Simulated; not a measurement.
## Lu_Mg (0) in a 54-atom cell of MgO (Fm-3m)

One charge state (0) of a substitutional impurity in MgO (Fm-3m), run in a cell of 54 host atoms with 1 Mg taken out and 1 Lu put in.

Main program and level: unnamed code; plane-wave PAW DFT, r2SCAN; relaxation and single points of a defect supercell.

### 1. The starting structure

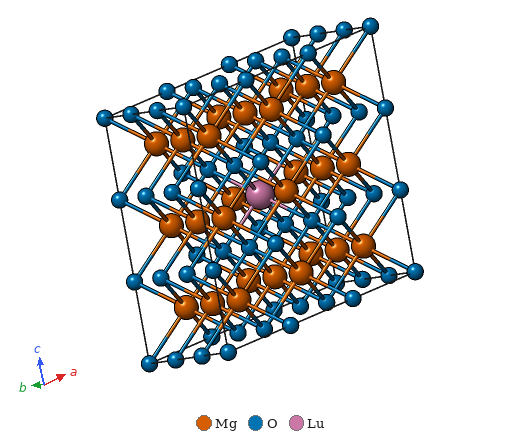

Start, viewed slightly off an axis; magnesium orange, oxygen blue, lutetium pink. Bonds to atoms that aren't drawn are left out. Some periodic images of atoms are drawn too.

The cell holds 54 atoms: 26 Mg, 27 O and 1 Lu. Cell: a = 8.925 Å, b = 8.925 Å, c = 8.925 Å, α = 60.0°, β = 60.0°, γ = 60.0°. It derives from MgO (space group Fm-3m). Nearest the centre at fractional (0.667, 0.667, 0.333): Lu51 at 0.00 Å, O28 at 2.10 Å, O44 at 2.10 Å, O32 at 2.10 Å, O34 at 2.10 Å, O46 at 2.10 Å, O50 at 2.10 Å, Mg9 at 2.98 Å.

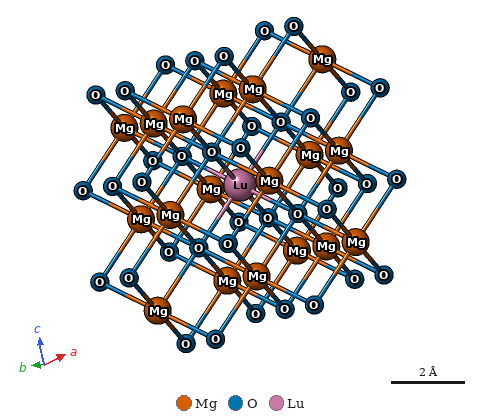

The atoms within 5 Å of the centre.

The host's dielectric constants go in as inputs: 3.24 for the electrons alone, 10.37 with the ions, from a response run on this crystal (DFPT, PBEsol) at that run's own cell.

The cell's shortest repeat is 8.9 Å.

The total moment is held at 1 μB.

### 2. Relaxing the atoms, r2SCAN

Random displacements of about 0.05 Å break the site symmetry at the start, so that the relaxation can reach a distorted minimum if there is one. Forces are taken at one point at (¼, ¼, ¼). The electron count is odd, so at least one spin is unpaired; this run locks the moment at 1 μB.

The input, q0_M1.relax/input.yaml:

```yaml
crystal:
  lattice:
    - [0.0, 6.31124291, 6.31124291]
    - [6.31124291, 0.0, 6.31124291]
    - [6.31124291, 6.31124291, 0.0]
  atoms:
    - { symbol: Mg, position: [0.0, 0.0, 0.0] }
    - { symbol: O, position: [0.16666667, 0.16666667, 0.16666667] }
    - { symbol: Mg, position: [0.0, 0.0, 0.33333333] }
    - { symbol: O, position: [0.16666667, 0.16666667, 0.5] }
    - { symbol: Mg, position: [0.0, 0.0, 0.66666667] }
    - { symbol: O, position: [0.16666667, 0.16666667, 0.83333333] }
    - { symbol: Mg, position: [0.0, 0.33333333, 0.0] }
    - { symbol: O, position: [0.16666667, 0.5, 0.16666667] }
    - { symbol: Mg, position: [0.0, 0.33333333, 0.33333333] }
    - { symbol: O, position: [0.16666667, 0.5, 0.5] }
    - { symbol: Mg, position: [0.0, 0.33333333, 0.66666667] }
    - { symbol: O, position: [0.16666667, 0.5, 0.83333333] }
    - { symbol: Mg, position: [0.0, 0.66666667, 0.0] }
    - { symbol: O, position: [0.16666667, 0.83333333, 0.16666667] }
    - { symbol: Mg, position: [0.0, 0.66666667, 0.33333333] }
    - { symbol: O, position: [0.16666667, 0.83333333, 0.5] }
    - { symbol: Mg, position: [0.0, 0.66666667, 0.66666667] }
    - { symbol: O, position: [0.16666667, 0.83333333, 0.83333333] }
    - { symbol: Mg, position: [0.33333333, 0.0, 0.0] }
    - { symbol: O, position: [0.5, 0.16666667, 0.16666667] }
    - { symbol: Mg, position: [0.33333333, 0.0, 0.33333333] }
    - { symbol: O, position: [0.5, 0.16666667, 0.5] }
    - { symbol: Mg, position: [0.33333333, 0.0, 0.66666667] }
    - { symbol: O, position: [0.5, 0.16666667, 0.83333333] }
    - { symbol: Mg, position: [0.33333333, 0.33333333, 0.0] }
    - { symbol: O, position: [0.5, 0.5, 0.16666667] }
    - { symbol: Mg, position: [0.33333333, 0.33333333, 0.33333333] }
    - { symbol: O, position: [0.5, 0.5, 0.5] }
    - { symbol: Mg, position: [0.33333333, 0.33333333, 0.66666667] }
    - { symbol: O, position: [0.5, 0.5, 0.83333333] }
    - { symbol: Mg, position: [0.33333333, 0.66666667, 0.0] }
    - { symbol: O, position: [0.5, 0.83333333, 0.16666667] }
    - { symbol: Mg, position: [0.33333333, 0.66666667, 0.33333333] }
    - { symbol: O, position: [0.5, 0.83333333, 0.5] }
    - { symbol: Mg, position: [0.33333333, 0.66666667, 0.66666667] }
    - { symbol: O, position: [0.5, 0.83333333, 0.83333333] }
    - { symbol: Mg, position: [0.66666667, 0.0, 0.0] }
    - { symbol: O, position: [0.83333333, 0.16666667, 0.16666667] }
    - { symbol: Mg, position: [0.66666667, 0.0, 0.33333333] }
    - { symbol: O, position: [0.83333333, 0.16666667, 0.5] }
    - { symbol: Mg, position: [0.66666667, 0.0, 0.66666667] }
    - { symbol: O, position: [0.83333333, 0.16666667, 0.83333333] }
    - { symbol: Mg, position: [0.66666667, 0.33333333, 0.0] }
    - { symbol: O, position: [0.83333333, 0.5, 0.16666667] }
    - { symbol: Mg, position: [0.66666667, 0.33333333, 0.33333333] }
    - { symbol: O, position: [0.83333333, 0.5, 0.5] }
    - { symbol: Mg, position: [0.66666667, 0.33333333, 0.66666667] }
    - { symbol: O, position: [0.83333333, 0.5, 0.83333333] }
    - { symbol: Mg, position: [0.66666667, 0.66666667, 0.0] }
    - { symbol: O, position: [0.83333333, 0.83333333, 0.16666667] }
    - { symbol: Lu, position: [0.66666667, 0.66666667, 0.33333333] }
    - { symbol: O, position: [0.83333333, 0.83333333, 0.5] }
    - { symbol: Mg, position: [0.66666667, 0.66666667, 0.66666667] }
    - { symbol: O, position: [0.83333333, 0.83333333, 0.83333333] }
  host:
    repeats: [3, 3, 3]
    atoms:
      - { symbol: Mg, position: [0.0, 0.0, 0.0] }
      - { symbol: O, position: [0.5, 0.5, 0.5] }
basis:
  ecutwfc: 500
  xc_grid: 2
hamiltonian:
  xc: r2scan
  pseudopotentials: { kind: paw, paw: { folder: soft_1 } }
kpoints:
  mp_grid: { grid: [1, 1, 1], shift: [0.25, 0.25, 0.25] }
magnetization:
  spin_polarized: true
  initial_magnetization: 1
  spin_locking: { lock_magnetization: hard }
scf:
  occupations: { method: fixed }
  max_iter: 100
output:
  forces: true
  charged_corrections:
    epsilon: 3.24
    static_epsilon: 10.37
    defect_position: [0.666667, 0.666667, 0.333333]
relax:
  f_tol: 0.02
  max_steps: 80
  random_displacement: { amplitude: 0.05, seed: 9733 }
checkpoint:
  write: "../q0_M1.relax.run"
  compress: false
  write_wavefunctions: true
  write_every: 100000
```

Launch:

```bash
$ dft run input.yaml --threads 4 --pin off --max-ram 7536MiB --backend cpu --events-out ev --progress --plain --runs-dir out
```

Numbers of over 12 decimals in the logs are rounded to 6 here.

Log:

```text
[... repeated set-up lines and file paths are left out, and long positions are rounded to six places ...]
Warning: This run holds its total moment fixed (magnetization.spin_locking.lock_magnetization: hard) and mixes its density by anderson or broyden (scf.mixing.algorithm, typed or taken by auto). [...]
Engine: dft, aarch64-unknown-linux-gnu
Pseudopotentials: kind: paw
Pseudopotential: Mg, paw, valence charge 10, recommended cutoff 500 eV (meta_gga), soft_1/Mg.paw
Pseudopotential: O, paw, valence charge 6, recommended cutoff 500 eV (meta_gga), soft_1/O.paw
Pseudopotential: Lu, paw, valence charge 25, recommended cutoff 500 eV (meta_gga), soft_1/Lu.paw
Functional definition: r2SCAN
  parameter k0 = 0.174
  parameter k1 = 0.065
  parameter a1 = 4.9479
  exchange = r2scan_x(k0 = k0, k1 = k1, a1 = a1)
  correlation = r2scan_c
Crystal: 54 atoms, lattice volume = 502.776 Å³
Basis set: ecut = 500 eV, 12675 PW (Γ), exchange–correlation on 144×144×144 points (8 copies of the dense FFT grid, shifted against one another)
Bands: 278, of which v1, the nominal top of the filled ones, is band 224 counted from 1 (223 counted from 0)
Symmetry: 1 space group operations
k-points: 1
Non-local potential: Mg, projectors of the file, l = 0: 3, l = 1: 2, l = 2: 1
Non-local potential: O, projectors of the file, l = 0: 2, l = 1: 2, l = 2: 1
Non-local potential: Lu, projectors of the file, l = 0: 3, l = 1: 2, l = 2: 2, l = 3: 3
PAW form: soft (Blöchl's): semilocal exchange-correlation on the pseudo side does not see the compensation charge
PAW frozen core: Mg, regenerated for the run's functional (the file was generated under x = pbe(κ = 0.804, μ = 0.219515), c = pbe(β = 0.066725))
PAW frozen core: O, regenerated for the run's functional (the file was generated under x = pbe(κ = 0.804, μ = 0.219515), c = pbe(β = 0.066725))
PAW frozen core: Lu, regenerated for the run's functional (the file was generated under x = pbe(κ = 0.804, μ = 0.219515), c = pbe(β = 0.066725))
PAW one-centre angular grid: Mg, 302 points (default); XC on 224 Gauss nodes
PAW one-centre angular grid: O, 302 points (default); XC on 160 Gauss nodes
PAW one-centre angular grid: Lu, 974 points (default); XC on 160 Gauss nodes
Initial density: superposition of atomic densities (chi_scale 0.1, normalization cell, long waves kept (reshape's long-wave potential 0.21 eV rms))
Starting moments: Σ|m| = 1 μB on 54 of 54 sites
Initial wavefunctions: pseudopotential atomic-orbital guess
Functional: x = r2scan, c = r2scan; τ floored in thin density (d = 2e-4 eV/Å³)
SCF iter   1: F=—  HF=-80264.415228 eV  |F-HF|=—  |Δ(HF+E_count)|=         —  Δρ=4.70e-2 (↑4.70e-2 ↓4.55e-2)  dr2=4.53e1  dr2_τ=7.52e-1  dr2_m=2.41e-1  M=1.000 μB ∫|m|=1.062 μB  β_m=1.20  ethr=3.10e-3  ⟨swp⟩=5.0  Hψ=1676  notcnv=0  defer=102
preconditioner: auto → Resta (q_TF=auto, 2.675 Å⁻¹)  ε∞=3.2  [insulator: Δε(μ)=0.082 eV  Ē_g=16.904 eV  n_scr=168 (ndim 8)  ℏωp=25.2 eV  f_vac=0.000  ε∞_Penn≈3.2]
spin=Collinear: Resta preconditioning applied to the charge; magnetization (m = ρ↑ − ρ↓) channel mixes plain (no charge-response kernel on spin).
SCF iter   2: F=—  HF=-80264.345301 eV  |F-HF|=—  |Δ(HF+E_count)|=   6.99e-2  Δρ=3.01e-2 (↑2.94e-2 ↓3.01e-2)  dr2=1.75e1  dr2_τ=1.07e-1  dr2_m=1.50e-2  M=1.000 μB ∫|m|=1.112 μB  β_m=1.20  ethr=3.10e-3  ⟨swp⟩=3.0  Hψ=1181  notcnv=0  defer=104  κ⁻¹=1.0e0(r=1)
SCF iter   3: F=—  HF=-80265.823571 eV  |F-HF|=—  |Δ(HF+E_count)|=    1.48e0  Δρ=1.43e-2 (↑1.43e-2 ↓1.26e-2)  dr2=2.22e0  dr2_τ=5.53e-2  dr2_m=1.45e-1  M=1.000 μB ∫|m|=1.098 μB  β_m=1.20  ethr=3.10e-3  ⟨swp⟩=3.5  Hψ=1008  notcnv=0  defer=104  κ⁻¹=8.0e-2(r=2)
SCF iter   4: F=—  HF=-80266.931667 eV  |F-HF|=—  |Δ(HF+E_count)|=    1.11e0  Δρ=9.13e-3 (↑8.99e-3 ↓9.13e-3)  dr2=1.15e0  dr2_τ=1.60e-2  dr2_m=5.75e-3  M=1.000 μB ∫|m|=1.048 μB  β_m=1.20  ethr=4.97e-4  ⟨swp⟩=3.5  Hψ=1004  notcnv=0  defer=105  κ⁻¹=1.8e-2(r=3)
SCF iter   5: F=—  HF=-80267.600899 eV  |F-HF|=—  |Δ(HF+E_count)|=   6.69e-1  Δρ=4.65e-3 (↑4.65e-3 ↓4.27e-3)  dr2=2.55e-1  dr2_τ=4.66e-3  dr2_m=6.81e-3  M=1.000 μB ∫|m|=1.038 μB  β_m=1.20  ethr=2.57e-4  ⟨swp⟩=2.5  Hψ=860  notcnv=0  defer=102  κ⁻¹=7.7e-3(r=4)
SCF iter   6: F=—  HF=-80267.784474 eV  |F-HF|=—  |Δ(HF+E_count)|=   1.84e-1  Δρ=2.08e-3 (↑2.05e-3 ↓2.08e-3)  dr2=4.37e-2  dr2_τ=9.63e-4  dr2_m=1.85e-4  M=1.000 μB ∫|m|=1.030 μB  β_m=1.20  ethr=5.71e-5  ⟨swp⟩=3.0  Hψ=930  notcnv=0  defer=105  κ⁻¹=1.1e-3(r=5)
SCF iter   7: F=—  HF=-80267.796324 eV  |F-HF|=—  |Δ(HF+E_count)|=   1.19e-2  Δρ=1.09e-3 (↑1.09e-3 ↓1.04e-3)  dr2=1.19e-2  dr2_τ=2.05e-4  dr2_m=5.40e-5  M=1.000 μB ∫|m|=1.029 μB  β_m=1.20  ethr=9.77e-6  ⟨swp⟩=3.0  Hψ=857  notcnv=0  defer=105  κ⁻¹=2.8e-4(r=6)
SCF iter   8: F=—  HF=-80267.797630 eV  |F-HF|=—  |Δ(HF+E_count)|=   1.31e-3  Δρ=4.28e-4 (↑4.28e-4 ↓3.56e-4)  dr2=2.39e-3  dr2_τ=3.27e-5  dr2_m=8.42e-5  M=1.000 μB ∫|m|=1.028 μB  β_m=1.20  ethr=2.66e-6  ⟨swp⟩=2.5  Hψ=926  notcnv=0  defer=105  κ⁻¹=3.1e-5(r=7)
SCF iter   9: F=—  HF=-80267.799093 eV  |F-HF|=—  |Δ(HF+E_count)|=   1.46e-3  Δρ=1.62e-4 (↑1.62e-4 ↓1.39e-4)  dr2=2.18e-4  dr2_τ=4.27e-6  dr2_m=2.33e-6  M=1.000 μB ∫|m|=1.027 μB  β_m=1.20  ethr=5.34e-7  ⟨swp⟩=2.0  Hψ=905  notcnv=0  defer=105  κ⁻¹=8.0e-6(r=8)
SCF iter  10: F=—  HF=-80267.799412 eV  |F-HF|=—  |Δ(HF+E_count)|=   3.19e-4  Δρ=1.08e-4 (↑1.03e-4 ↓1.08e-4)  dr2=9.35e-5  dr2_τ=1.57e-6  dr2_m=3.24e-7  M=1.000 μB ∫|m|=1.027 μB  β_m=1.20  ethr=4.87e-8  ⟨swp⟩=2.0  Hψ=847  notcnv=0  defer=105  κ⁻¹=1.2e-6(r=8)
SCF iter  11: F=—  HF=-80267.799551 eV  |F-HF|=—  |Δ(HF+E_count)|=   1.39e-4  Δρ=5.34e-5 (↑5.34e-5 ↓4.47e-5)  dr2=2.61e-5  dr2_τ=5.18e-7  dr2_m=9.46e-7  M=1.000 μB ∫|m|=1.027 μB  β_m=1.20  ethr=2.09e-8  ⟨swp⟩=2.0  Hψ=850  notcnv=0  defer=105  κ⁻¹=9.8e-6(r=8)
SCF iter  12: F=—  HF=-80267.799584 eV  |F-HF|=—  |Δ(HF+E_count)|=   3.28e-5  Δρ=1.52e-5 (↑1.52e-5 ↓1.46e-5)  dr2=2.50e-6  dr2_τ=2.59e-8  dr2_m=5.95e-8  M=1.000 μB ∫|m|=1.027 μB  β_m=1.20  ethr=2.24e-9  ⟨swp⟩=4.0  Hψ=1704  notcnv=0  κ⁻¹=7.9e-6(r=8)
SCF iter  13: F=-80267.799585 eV  HF=-80267.799584 eV  |F-HF|=1.02e-6  |Δ(HF+E_count)|=   5.08e-8  Δρ=5.95e-6 (↑5.92e-6 ↓5.95e-6)  dr2=3.30e-7  dr2_τ=7.43e-9  dr2_m=5.24e-9  M=1.000 μB ∫|m|=1.027 μB  ethr=5.59e-10  ⟨swp⟩=3.0  Hψ=1183  notcnv=0
SCF 1 converged in 13 iterations: F = -80267.799585 eV  dr2 = 3.30e-7
  greatest PAW one-centre occupation: 1.000 electrons in one spin orbital (limit 2), on the Mg atom at site 26 (counted from 0), in its partial waves of l = 0
[...]
relax step   4: F+E_penalty+E_count = -80268.99361086 eV  Δ(F+E_penalty+E_count) = -3.477e-6 eV  max|allowed force component| = 2.888e-2 eV/Å  Δτ_max = 0.0000 Å  (5 SCF iters, accepted)
relax step   5: F+E_penalty+E_count = -80268.99102880 eV  Δ(F+E_penalty+E_count) = +2.582e-3 eV  max|allowed force component| = 6.201e-2 eV/Å  Δτ_max = 0.0140 Å  (8 SCF iters, rejected (line search))
SCF iter   1: F=—  HF=-80268.994261 eV  |F-HF|=—  |Δ(HF+E_count)|=         —  Δρ=3.57e-4 (↑3.50e-4 ↓3.57e-4)  dr2=1.04e-3  dr2_τ=6.74e-3  dr2_m=1.43e-5  M=1.000 μB ∫|m|=1.026 μB  β_m=1.20  ethr=2.33e-6  ⟨swp⟩=5.0  Hψ=1021  notcnv=0  defer=104
SCF iter   2: F=—  HF=-80268.993324 eV  |F-HF|=—  |Δ(HF+E_count)|=   9.37e-4  Δρ=2.52e-4 (↑2.52e-4 ↓2.51e-4)  dr2=5.95e-4  dr2_τ=1.89e-5  dr2_m=2.44e-7  M=1.000 μB ∫|m|=1.026 μB  β_m=1.20  ethr=2.32e-7  ⟨swp⟩=2.0  Hψ=840  notcnv=0  defer=104  κ⁻¹=1.0e0(r=1)
SCF iter   3: F=—  HF=-80268.993467 eV  |F-HF|=—  |Δ(HF+E_count)|=   1.42e-4  Δρ=1.39e-4 (↑1.37e-4 ↓1.39e-4)  dr2=1.90e-4  dr2_τ=5.71e-6  dr2_m=1.96e-7  M=1.000 μB ∫|m|=1.026 μB  β_m=1.20  ethr=1.33e-7  ⟨swp⟩=1.5  Hψ=456  notcnv=0  defer=101  κ⁻¹=1.8e-2(r=2)
SCF iter   4: F=—  HF=-80268.993569 eV  |F-HF|=—  |Δ(HF+E_count)|=   1.03e-4  Δρ=2.83e-5 (↑2.65e-5 ↓2.83e-5)  dr2=8.11e-6  dr2_τ=1.41e-7  dr2_m=5.54e-8  M=1.000 μB ∫|m|=1.026 μB  β_m=1.20  ethr=4.26e-8  ⟨swp⟩=2.0  Hψ=900  notcnv=0  defer=101  κ⁻¹=3.7e-4(r=3)
SCF iter   5: F=—  HF=-80268.994188 eV  |F-HF|=—  |Δ(HF+E_count)|=   6.19e-4  Δρ=1.87e-5 (↑1.87e-5 ↓1.66e-5)  dr2=2.72e-6  dr2_τ=6.91e-8  dr2_m=2.09e-8  M=1.000 μB ∫|m|=1.026 μB  β_m=1.20  ethr=1.81e-9  ⟨swp⟩=2.0  Hψ=615  notcnv=0  defer=101  κ⁻¹=2.1e-4(r=4)
SCF iter   6: F=—  HF=-80268.994190 eV  |F-HF|=—  |Δ(HF+E_count)|=   1.36e-6  Δρ=9.78e-6 (↑8.44e-6 ↓9.78e-6)  dr2=7.41e-7  dr2_τ=1.93e-8  dr2_m=7.10e-9  M=1.000 μB ∫|m|=1.026 μB  β_m=1.20  ethr=6.09e-10  ⟨swp⟩=2.0  Hψ=632  notcnv=0  defer=101  κ⁻¹=3.5e-5(r=5)
SCF iter   7: F=—  HF=-80268.994190 eV  |F-HF|=—  |Δ(HF+E_count)|=   4.14e-7  Δρ=3.04e-6 (↑3.04e-6 ↓2.55e-6)  dr2=9.32e-8  dr2_τ=2.40e-9  dr2_m=3.31e-9  M=1.000 μB ∫|m|=1.026 μB  β_m=1.20  ethr=2.24e-11  ⟨swp⟩=2.5  Hψ=1658  notcnv=0  κ⁻¹=1.4e-5(r=6)
SCF iter   8: F=-80268.994190 eV  HF=-80268.994190 eV  |F-HF|=1.83e-8  |Δ(HF+E_count)|=   8.97e-8  Δρ=1.27e-6 (↑1.27e-6 ↓1.20e-6)  dr2=1.21e-8  dr2_τ=2.20e-10  dr2_m=4.62e-11  M=1.000 μB ∫|m|=1.026 μB  ethr=2.08e-11  ⟨swp⟩=3.0  Hψ=1458  notcnv=0
SCF 6 converged in 8 iterations: F = -80268.994190 eV  dr2 = 1.21e-8
relax step   6: F+E_penalty+E_count = -80268.99419024 eV  Δ(F+E_penalty+E_count) = -5.794e-4 eV  max|allowed force component| = 5.211e-3 eV/Å  Δτ_max = 0.0036 Å  (8 SCF iters, accepted)
NSCF: frozen V_eff on 1 k-points
the band table was solved once a step of the walk had ended and its energy, with any forces and stress, was formed, with the checks that follow a solve (2310 applications of the Hamiltonian). They found nothing against the state; [...]
iter 1 solved again at ethr=2.72e-12 eV; its pass at ethr=3.10e-3 eV (dr2=1.21e-8 eV) is discarded
SCF iter   1: F=—  HF=-80268.994190 eV  |F-HF|=—  |Δ(HF+E_count)|=         —  Δρ=1.27e-6 (↑1.27e-6 ↓1.20e-6)  dr2=1.21e-8  dr2_τ=2.20e-10  dr2_m=4.62e-11  M=1.000 μB ∫|m|=1.026 μB  β_m=1.20  ethr=2.72e-12  ⟨swp⟩=2.5  Hψ=1985  notcnv=0
SCF iter   2: F=-80268.994190 eV  HF=-80268.994190 eV  |F-HF|=1.02e-8  |Δ(HF+E_count)|=   9.55e-9  Δρ=9.11e-7 (↑8.93e-7 ↓9.11e-7)  dr2=6.69e-9  dr2_τ=1.17e-10  dr2_m=1.91e-12  M=1.000 μB ∫|m|=1.026 μB  ethr=2.71e-12  ⟨swp⟩=2.0  Hψ=1011  notcnv=0
SCF 7 converged in 2 iterations: F = -80268.994190 eV  dr2 = 6.69e-9
NSCF: frozen V_eff on 1 k-points
the band table was solved once a step of the walk had ended and its energy, with any forces and stress, was formed, with the checks that follow a solve (1611 applications of the Hamiltonian). They found nothing against the state; [...]
SCF converged after 2 iterations
Stability not checked: this state was not tested for a lower state beside it, because the mixer in use, unlike msr1, does not test its closes by its own steps (another_mixer; see scf.mixing.algorithm and scf.lower_state_search)
Magnetization: 1.0000 μB (224.0000 up, 223.0000 down)
Absolute magnetization: 1.0261 μB (∫|ρ↑−ρ↓|, with the PAW one-centre terms)
Spin contamination: 0.0001 ħ² per cell (⟨S²⟩ above its minimum at these occupations)
Per-site moments (μB) at R_I (Å): [(0.00447567, 0.852055), (0.00928715, 0.852924), (0.0057843, 0.867741), [... 51 left out ...]
Free energy (F): -80268.994190 eV
Harris-Foulkes:  -80268.994190 eV  (|F-HF|=1.02e-8)
Internal energy: -80268.994190 eV  (E = F + TS)
E sigma→0 (E₀):  -80268.994190 eV
Fermi energy:    14.316399 (↑ 14.316399, ↓ 8.289832) eV
--- Per-component energies (eV) ---
  E_band       = -7943.911244
  E_kinetic    = 6974.765363
  E_local      = -51070.342374  (includes V_loc(G=0)·N_el)
  E_nonlocal   = 7142.749072
  E_hartree    = 17645.071621
  E_xc         = -2853.416439
  E_vxc        = -4099.978957  (∫ρ·V_xc dr)
  E_paw        = -19793.072956  (= ΣΔE_a)
  E_vpaw       = -2440.391337  (= ΣTr[D̂ρ^β])
  E_aug_tail   = 0.007521  (compensation charges beyond the density's cutoff)
  E_vtau       = 259.135837  (kinetic-family band-sum trace: ∫τ·v_τ [+ j·A + Jᵃ·Aᵃ] dr)
  E_ewald      = -38313.885283
  E_core_change = -0.870715  (= ΣΔE_core)
  E_smearing   = -0.000000  (= −TS)
  E_closure    = -0.000000  (closes the sum)
  Σ components = -80268.994190   (vs F -80268.994190, Δ=0.00e0)
--- Forces (eV/Å), atoms counted from 1 ---
  atom   1  Mg    -0.00500350     0.00258645    -0.00011830
  atom   2  O      0.00142536     0.00143187     0.00022828
  [... 25 atoms left out ...]
  atom  28  O      0.00140218     0.00337931     0.00273583
  [... 3 atoms left out ...]
  atom  32  O      0.00229669     0.00375018    -0.00092558
  [... 1 atom left out ...]
  atom  34  O      0.00017416    -0.00070670    -0.00033954
  atom  35  Mg     0.00245389    -0.00152999    -0.00050611
  [... 8 atoms left out ...]
  atom  44  O      0.00355211     0.00184689     0.00268207
  [... 1 atom left out ...]
  atom  46  O      0.00091464    -0.00148714     0.00185123
  atom  47  Mg     0.00115201    -0.00137412    -0.00205507
  [... 2 atoms left out ...]
  atom  50  O      0.00351504    -0.00248976    -0.00195718
  atom  51  Lu    -0.00106549    -0.00180729    -0.00150360
  [... 1 atom left out ...]
  atom  53  Mg     0.00049171     0.00027303    -0.00052671
  [... 1 atom left out ...]
  max |Σ_I F_I| component: 1.13e-2 eV/Å
--- Band table (eV) ---
  k-point 0 ↑: bands = ["-66.6760", "-66.6744", "-66.6741", "-66.6736", [... 270 left out ...] "21.6905", "21.6907", "21.6976", "21.8960"]
  k-point 0 ↓: bands = ["-66.6710", "-66.6695", "-66.6692", "-66.6687", [... 270 left out ...] "21.7702", "21.7705", "21.7818", "21.9560"]
--- Relaxed structure (6 steps of the walk, 5 accepted, 0 SCFs on fresh bases) ---
  F+E_penalty+E_count = -80268.99419024 eV   max|allowed force component| = 5.211e-3 eV/Å
  atoms:
    - { symbol: Mg, position: [0.000783, 0.001921, -0.001074] }
    - { symbol: O, position: [0.166032, 0.167022, 0.166617] }
    [... 25 atoms left out ...]
    - { symbol: O, position: [0.494899, 0.495919, 0.505196] }
    [... 3 atoms left out ...]
    - { symbol: O, position: [0.494938, 0.838522, 0.162581] }
    [... 1 atom left out ...]
    - { symbol: O, position: [0.494599, 0.838178, 0.504887] }
    - { symbol: Mg, position: [0.326472, 0.667016, 0.673353] }
    [... 8 atoms left out ...]
    - { symbol: O, position: [0.837511, 0.495878, 0.162608] }
    [... 1 atom left out ...]
    - { symbol: O, position: [0.837206, 0.495527, 0.504904] }
    - { symbol: Mg, position: [0.666089, 0.327444, 0.673374] }
    [... 2 atoms left out ...]
    - { symbol: O, position: [0.837269, 0.838149, 0.162242] }
    - { symbol: Lu, position: [0.666089, 0.667057, 0.333757] }
    [... 1 atom left out ...]
    - { symbol: Mg, position: [0.666020, 0.667009, 0.673375] }
    [... 1 atom left out ...]
```

Wall time 2.9 min (4 threads of Arm Neoverse V1, shared host); peak memory 2.5 GiB; 12 min of CPU time.

(Continued in part 2 of 2.)

[Logs are printed without paths, hosts, clocks, repeated set-up lines and the standing remarks that a program may print on its own settings, such as how far it seeks lower states.]

[Hosts, paths, dates, database ids (printed as entryN), source tags and the programs' standing remarks are cut or masked in the printed files.]

[A defect's name tells the site on which it was built; relaxed atoms can leave that site.]

[For some hosts the program warned that the k-mesh of the response run may be too coarse for force constants and the static dielectric constant; such warnings are not shown here.]
